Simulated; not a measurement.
# CHBMgTe: single-point calculation

The run: single-point calculation of CHBMgTe. Method and program: RKS B3LYP-D4/def2-TZVPP.

The geometry comes from this level: PBE0-D4/def2-TZVP.

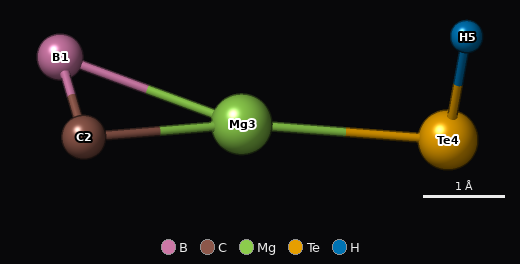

Fig. 1: The structure (ball-and-stick view, seen at a tilt; atoms are numbered from 1 in the order of the input). Sticks mark near contacts. Bond lengths as drawn: B–C 1.37 Å, B–Mg 2.41 Å, C–Mg 2.09 Å, H–Te 1.66 Å and Mg–Te 2.63 Å.

**Input file**
```yaml
crystal:
  periodic: [false, false, false]
  atoms:
    - {symbol: B, position_ang: [0.717155, -1.497746, 1.932491]}
    - {symbol: C, position_ang: [1.722841, -1.130116, 1.073928]}
    - {symbol: Mg, position_ang: [0.194274, -0.329536, -0.106649]}
    - {symbol: Te, position_ang: [-1.333630, 0.796632, -1.923652]}
    - {symbol: H, position_ang: [-1.300640, 2.160764, -0.976117]}
basis:
  gaussian: {orbitals: def2-TZVPP}
hamiltonian: {xc: {name: B3LYP}, dispersion: d4}
```

Hardware: 2 threads of Arm Neoverse V2, 23 GiB of memory available, shared host.

Run as:
```bash
dft run in.yaml --threads 2 --pin off --events-out ev --progress --plain --max-ram 4352MiB
```

**What the program printed**
```
Functional definition: B3LYP
  name "B3LYP"
  cite "Stephens, Devlin, Chabalowski & Frisch, J. Phys. Chem. 98, 11623 (1994) doi:10.1021/j100096a001"
  cite "Becke, Phys. Rev. A 38, 3098 (1988) doi:10.1103/PhysRevA.38.3098"
  cite "Lee, Yang & Parr, Phys. Rev. B 37, 785 (1988) doi:10.1103/PhysRevB.37.785"
  cite "Vosko, Wilk & Nusair, Can. J. Phys. 58, 1200 (1980) doi:10.1139/p80-159"
  parameter a0 = 0.2
  parameter ax = 0.72
  parameter ac = 0.81
  exchange = (1 - a0 - ax)*slater_x + ax*b88_x + a0*exact_x
  correlation = (1 - ac)*vwn_rpa_c + ac*lyp_c
1119 factors; their error is unknown
mean field evaluation 1: about -14427.6731 eV, gradient 8.6e1 eV
mean field evaluation 2: about -14013.4027 eV, gradient 1.8e2 eV
mean field evaluation 4: about -14452.2539 eV, gradient 6.4e1 eV
mean field evaluation 8: about -14465.9003 eV, gradient 5.2e-1 eV
mean field evaluation 16: about -14466.0124 eV, gradient 1.1e-2 eV
mean field evaluation 32: about -14465.9310 eV, gradient 1.9e0 eV
mean field -14466.01242383 eV, -531.6161511603 hartree, gradient 2.0e-5 eV, S^2 0.000000; 5 other end points of the search recorded, 0 dependent functions left out
reference -14466.01267141 eV, -531.6161602586 hartree; 24, 24 occupied and 134, 134 virtual orbitals, 1119 factors
Total energy: -14466.19619610 eV, -531.6229046667 hartree
```

**Results in brief**

| quantity | value |
| --- | --- |
| outcome | converged |
| total energy | −14466.1962 eV |
| mean-field energy | −14466.0127 eV |
| dispersion energy | −0.1835 eV |
| SCF solution under orbital rotations | stable |
| wall time | 4 s (CPU time 7.6 s) |
| peak memory | 0.25 GiB |
